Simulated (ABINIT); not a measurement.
## Positron calculation of Ta₃Cu (part 1 of 2)

Ta₃Cu (4 atoms in the cell), computed with Kohn-Sham DFT of a periodic cell, PBE, JTH PAW PBE v2.0, no spin polarisation (ABINIT 10.8.3).

The structure derives from a Materials Project entry. The geometry was changed: volume scaled by 0.92.

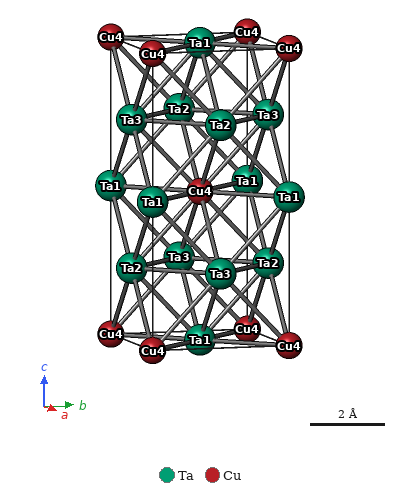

The input geometry (ball-and-stick view of the cell 2 times as large as that of the calculation, set on its symmetry axes, seen slightly off an axis; atoms are numbered from 1 in the order of the input). An atom can appear more than once, as a periodic image.

## Input file
```
ndtset 2

pp_dirpath "./"
pseudos "Ta.GGA_PBE-JTH.xml, Cu.GGA_PBE-JTH.xml"

structure "poscar:POSCAR"
natom 4
chkprim 0
chksymtnons 0
tolsym 1.0e-6

ecut 22.0
pawecutdg 44.0

ixc 11

nstep 80

iomode 3
prteig 0
prtebands 0
prtwf 0

kptopt1 1
ngkpt1 6 6 6
nshiftk1 1
shiftk1 0.0 0.0 0.0
nband1 35
occopt1 4
tsmear1 0.1 eV
tolvrs1 1.0e-10
prtden1 1

positron2 1
ixcpositron2 31
getden2 1
kptopt2 0
nkpt2 1
kpt2 0.0 0.0 0.0
nband2 1
occopt2 2
occ2 1.0
posocc2 1.0
toldfe2 1.0e-7
nline2 10
nnsclo2 2
optforces2 0
optstress2 0
prtden2 0
```

## File POSCAR
```
Ta3Cu
1.0
   -1.9515062879      1.9515062879      4.0928191208
    1.9515062879     -1.9515062879      4.0928191208
    1.9515062879      1.9515062879     -4.0928191208
Ta Cu
3 1
Direct
    0.5000000000      0.5000000000      0.0000000000  Ta
    0.2500000000      0.7500000000      0.5000000000  Ta
    0.7500000000      0.2500000000      0.5000000000  Ta
    0.0000000000      0.0000000000      0.0000000000  Cu
```

Run as:
```bash
abinit run.abi > log 2>&1
```

## The program's output
```
.Version 10.8.3 of ABINIT
 DATASET    1 : space group I4/m m m (#139); Bravais tI (body-center tetrag.)
================================================================================
 Values of the parameters that define the memory need for DATASET  1.
     intxc =       0    ionmov =       0      iscf =      17    lmnmax =      18
     lnmax =       6     mgfft =      40  mpssoang =       3    mqgrid =    3001
     natom =       4  nloc_mem =       2    nspden =       1   nspinor =       1
    nsppol =       1      nsym =      16    n1xccc =       1    ntypat =       2
    occopt =       4   xclevel =       2
       mpw =        2094          nfft =       64000          nkpt =          30
 PAW method is used; the additional fine FFT grid is defined by:
   mgfftf=        60    nfftf =    216000
================================================================================
================================================================================

 DATASET    2 : space group I4/m m m (#139); Bravais tI (body-center tetrag.)
================================================================================
 Values of the parameters that define the memory need for DATASET  2.
     intxc =       0    ionmov =       0      iscf =      17    lmnmax =      18
     lnmax =       6     mgfft =      40  mpssoang =       3    mqgrid =    3001
     natom =       4  nloc_mem =       2    nspden =       1   nspinor =       1
    nsppol =       1      nsym =      16    n1xccc =       1    ntypat =       2
    occopt =       2   xclevel =       2
       mpw =        1041          nfft =       64000          nkpt =           1
 PAW method is used; the additional fine FFT grid is defined by:
   mgfftf=        60    nfftf =    216000
================================================================================
================================================================================

--------------------------------------------------------------------------------
------------- Echo of variables that govern the present computation ------------
--------------------------------------------------------------------------------
 -outvars: echo values of preprocessed input variables --------
            acell      1.0000000000E+00  1.0000000000E+00  1.0000000000E+00 Bohr
              amu      1.80947900E+02  6.35460000E+01
          chkprim           0
      chksymtnons           0
             ecut      2.20000000E+01 Hartree
           getden1          0
           getden2          1
              ixc          11
      ixcpositron1          1
      ixcpositron2         31
           jdtset        1    2
           kptopt1          1
           kptopt2          0
         kptrlatt        6    0    0      0    6    0      0    0    6
          kptrlen1     4.42537490E+01
          kptrlen2     3.00000000E+01
            natom           4
            nband1         35
            nband2          1
           ndtset           2
            ngfft          40      40      40
          ngfftdg          60      60      60
             nkpt1         30
             nkpt2          1
            nline1          4
            nline2         10
           nnsclo1          0
           nnsclo2          2
            nstep          80
             nsym          16
           ntypat           2
           occopt1          4
           occopt2          2
        optforces1          2
        optforces2          0
        optstress1          1
        optstress2          0
        pawecutdg      4.40000000E+01 Hartree
         positron1          0
         positron2          1
           prtden1          1
           prtden2          0
        prtebands           0
           prteig           0
            prtwf           0
            rprim     -3.6878124171E+00  3.6878124171E+00  7.7343072212E+00
                       3.6878124171E+00 -3.6878124171E+00  7.7343072212E+00
                       3.6878124171E+00  3.6878124171E+00 -7.7343072212E+00
           shiftk1     0.00000000E+00  0.00000000E+00  0.00000000E+00
           shiftk2     5.00000000E-01  5.00000000E-01  5.00000000E-01
          spgroup         139
           toldfe1     0.00000000E+00 Hartree
           toldfe2     1.00000000E-07 Hartree
           tolsym      1.00000000E-06
           tolvrs1     1.00000000E-10
           tolvrs2     0.00000000E+00
           tsmear1     3.67493222E-03 Hartree
           tsmear2     1.00000000E-02 Hartree
            typat      1  1  1  2
           useylm           1
           xangst      4.0254111908E-19  4.0254111908E-19  4.0928191208E+00
                       1.9515062879E+00  1.1750094465E-16  2.0464095604E+00
                       0.0000000000E+00  1.9515062879E+00  2.0464095604E+00
                       0.0000000000E+00  0.0000000000E+00  0.0000000000E+00
            xcart      7.6069246947E-19  7.6069246947E-19  7.7343072212E+00
                       3.6878124171E+00  2.2204460493E-16  3.8671536106E+00
                       0.0000000000E+00  3.6878124171E+00  3.8671536106E+00
                       0.0000000000E+00  0.0000000000E+00  0.0000000000E+00
             xred      5.0000000000E-01  5.0000000000E-01  2.0627200720E-19
                       2.5000000000E-01  7.5000000000E-01  5.0000000000E-01
                       7.5000000000E-01  2.5000000000E-01  5.0000000000E-01
                       0.0000000000E+00  0.0000000000E+00  0.0000000000E+00
            znucl       73.00000   29.00000

================================================================================

 chkinp: Checking input parameters for consistency, jdtset=   1.

 chkinp: Checking input parameters for consistency, jdtset=   2.

================================================================================
== DATASET  1 ==================================================================

--- !DatasetInfo
iteration_state: {dtset: 1, }
dimensions: {natom: 4, nkpt: 30, mband: 35, nsppol: 1, nspinor: 1, nspden: 1, mpw: 2094, }
cutoff_energies: {ecut:  22.0, pawecutdg:  44.0, }
electrons: {nelect:   5.80000000E+01, charge:   0.00000000E+00, occopt:   4.00000000E+00, tsmear:   3.67493222E-03, }
meta: {optdriver: 0, ionmov: 0, optcell: 0, iscf: 17, paral_kgb: 0, }
...

 Exchange-correlation functional for the present dataset will be:
  GGA: Perdew-Burke-Ernzerhof functional - ixc=11
  J.P.Perdew, K.Burke, M.Ernzerhof, PRL 77, 3865 (1996)

 Real(R)+Recip(G) space primitive vectors, cartesian coordinates (Bohr,Bohr^-1):
 R(1)= -3.6878124  3.6878124  7.7343072  G(1)=  0.0000000  0.1355817  0.0646470
 R(2)=  3.6878124 -3.6878124  7.7343072  G(2)=  0.1355817  0.0000000  0.0646470
 R(3)=  3.6878124  3.6878124 -7.7343072  G(3)=  0.1355817  0.1355817  0.0000000
 Unit cell volume ucvol=  4.2074509E+02 bohr^3
 Angles (23,13,12)=  1.33426780E+02  1.33426780E+02  6.79847061E+01 degrees

 Coarse grid specifications (used for wave-functions):

 getcut: wavevector=  0.0000  0.0000  0.0000  ngfft=  40  40  40
         ecut(hartree)=     22.000   => boxcut(ratio)=   2.03159

 Fine grid specifications (used for densities):

 getcut: wavevector=  0.0000  0.0000  0.0000  ngfft=  60  60  60
         ecut(hartree)=     44.000   => boxcut(ratio)=   2.15482

--- Pseudopotential description ------------------------------------------------
- pspini: atom type   1  psp file is ./Ta.GGA_PBE-JTH.xml
 Pseudopotential format is: paw10
 basis_size (lnmax)=  6 (lmn_size= 18), orbitals=   0   0   1   1   2   2
 Spheres core radius: rc_sph= 2.41973345
 Shapefunction is SIN type: shapef(r)=[sin(pi*r/rshp)/(pi*r/rshp)]**2
 Radius for shape functions =  2.11065461
 Compensation charge density is not taken into account in XC energy/potential

- pspini: atom type   2  psp file is ./Cu.GGA_PBE-JTH.xml
 Pseudopotential format is: paw10
 basis_size (lnmax)=  6 (lmn_size= 18), orbitals=   0   0   1   1   2   2
 Spheres core radius: rc_sph= 2.00090475
 Shapefunction is SIN type: shapef(r)=[sin(pi*r/rshp)/(pi*r/rshp)]**2
 Radius for shape functions =  1.80603571
 Compensation charge density is not taken into account in XC energy/potential

   1.55404607E+04                                ecore*ucvol(ha*bohr**3)
--------------------------------------------------------------------------------

================================================================================

--- !BeginCycle
iteration_state: {dtset: 1, }
solver: {iscf: 17, nstep: 80, nline: 4, wfoptalg: 10, }
tolerances: {tolvrs: 1.00E-10, }
...

     iter   Etot(hartree)      deltaE(h)  residm     nres2
 ETOT  1  -358.13851388139    -3.581E+02 4.506E+01 7.136E+01
 ETOT  2  -376.12876792586    -1.799E+01 2.327E-01 2.058E+03
 ETOT  3  -375.18600869191     9.428E-01 1.152E-01 2.296E+02
 ETOT  4  -375.05927263717     1.267E-01 2.487E-02 3.171E+02
 ETOT  5  -374.86126397488     1.980E-01 8.341E-02 2.353E+01
 ETOT  6  -374.84569633801     1.557E-02 1.081E-02 2.344E+00
 ETOT  7  -374.84490594245     7.904E-04 4.121E-03 9.698E-01
 ETOT  8  -374.84321586567     1.690E-03 5.764E-03 1.574E-02
 ETOT  9  -374.84354189869    -3.260E-04 2.627E-03 6.439E-02
 ETOT 10  -374.84351603336     2.587E-05 1.982E-03 1.367E-02
 ETOT 11  -374.84349754129     1.849E-05 1.495E-03 2.977E-03
 ETOT 12  -374.84349421115     3.330E-06 1.473E-03 3.575E-04
 ETOT 13  -374.84349401456     1.966E-07 9.708E-04 5.252E-05
 ETOT 14  -374.84349395779     5.677E-08 8.576E-04 4.834E-06
 ETOT 15  -374.84349397921    -2.142E-08 4.738E-04 3.686E-06
 ETOT 16  -374.84349397926    -5.201E-11 3.936E-04 4.091E-07
 ETOT 17  -374.84349397902     2.367E-10 2.018E-04 4.154E-08
 ETOT 18  -374.84349397910    -8.174E-11 1.634E-04 4.976E-08
 ETOT 19  -374.84349397915    -4.661E-11 8.142E-05 1.290E-08
 ETOT 20  -374.84349397919    -3.632E-11 7.962E-05 3.617E-09
 ETOT 21  -374.84349397919    -7.219E-12 4.480E-05 2.240E-10
 ETOT 22  -374.84349397919     3.411E-12 4.392E-05 3.341E-11

 At SCF step   22       nres2   =  3.34E-11 < tolvrs=  1.00E-10 =>converged.

 Cartesian components of stress tensor (hartree/bohr^3)
  sigma(1 1)= -5.94725256E-04  sigma(3 2)=  0.00000000E+00
  sigma(2 2)= -5.94725256E-04  sigma(3 1)=  0.00000000E+00
  sigma(3 3)= -6.03114570E-04  sigma(2 1)=  0.00000000E+00

--- !ResultsGS
iteration_state: {dtset: 1, }
comment   : Summary of ground state results
lattice_vectors:
- [ -3.6878124,   3.6878124,   7.7343072, ]
- [  3.6878124,  -3.6878124,   7.7343072, ]
- [  3.6878124,   3.6878124,  -7.7343072, ]
lattice_lengths: [   9.32842,    9.32842,    9.32842, ]
lattice_angles: [133.427, 133.427,  67.985, ] # degrees, (23, 13, 12)
lattice_volume:   4.2074509E+02
convergence: {deltae:  3.411E-12, res2:  3.341E-11, residm:  4.392E-05, diffor: null, }
etotal    :  -3.74843494E+02
entropy   :   0.00000000E+00
fermie    :   1.06431118E-01
cartesian_stress_tensor: # hartree/bohr^3
- [ -5.94725256E-04,   0.00000000E+00,   0.00000000E+00, ]
- [  0.00000000E+00,  -5.94725256E-04,   0.00000000E+00, ]
- [  0.00000000E+00,   0.00000000E+00,  -6.03114570E-04, ]
pressure_GPa:   1.7580E+01
xred      :
- [  5.0000E-01,   5.0000E-01,   2.0627E-19, Ta]
- [  2.5000E-01,   7.5000E-01,   5.0000E-01, Ta]
- [  7.5000E-01,   2.5000E-01,   5.0000E-01, Ta]
- [  0.0000E+00,   0.0000E+00,   0.0000E+00, Cu]
cartesian_forces: # hartree/bohr
- [ -1.17650642E-30,  -4.27820516E-31,  -1.17294286E-30, ]
- [ -1.39041668E-30,  -2.99474361E-30,  -5.09975155E-32, ]
- [  3.74342951E-30,   3.85038464E-30,   2.39688323E-30, ]
- [ -1.17650642E-30,  -4.27820516E-31,  -1.17294286E-30, ]
force_length_stats: {min:   1.71551528E-30, max:   5.88079719E-30, mean:   3.15350027E-30, }
...

 Integrated electronic density in atomic spheres:
 ------------------------------------------------
 Atom  Sphere_radius  Integrated_density
    1        2.41973         10.72083706
    2        2.41973         10.74801370
    3        2.41973         10.74801370
    4        2.00090         17.39264729

================================================================================

 ----iterations are completed or convergence reached----

 Mean square residual over all n,k,spin=   14.240E-08; max=  43.918E-06
 reduced coordinates (array xred) for    4 atoms
       0.500000000000      0.500000000000      0.000000000000
       0.250000000000      0.750000000000      0.500000000000
       0.750000000000      0.250000000000      0.500000000000
       0.000000000000      0.000000000000      0.000000000000
 rms dE/dt=  1.3648E-29; max dE/dt=  1.8933E-29; dE/dt below (all hartree)
    1       0.000000000000      0.000000000000      0.000000000000
    2       0.000000000000     -0.000000000000      0.000000000000
    3      -0.000000000000     -0.000000000000     -0.000000000000
    4       0.000000000000      0.000000000000      0.000000000000
```

Timing: the ABINIT run behind this (4 atoms in its input) took 2 min of wall time on one thread of Intel Xeon 6975P-C (Granite Rapids). The host was shared with other jobs.
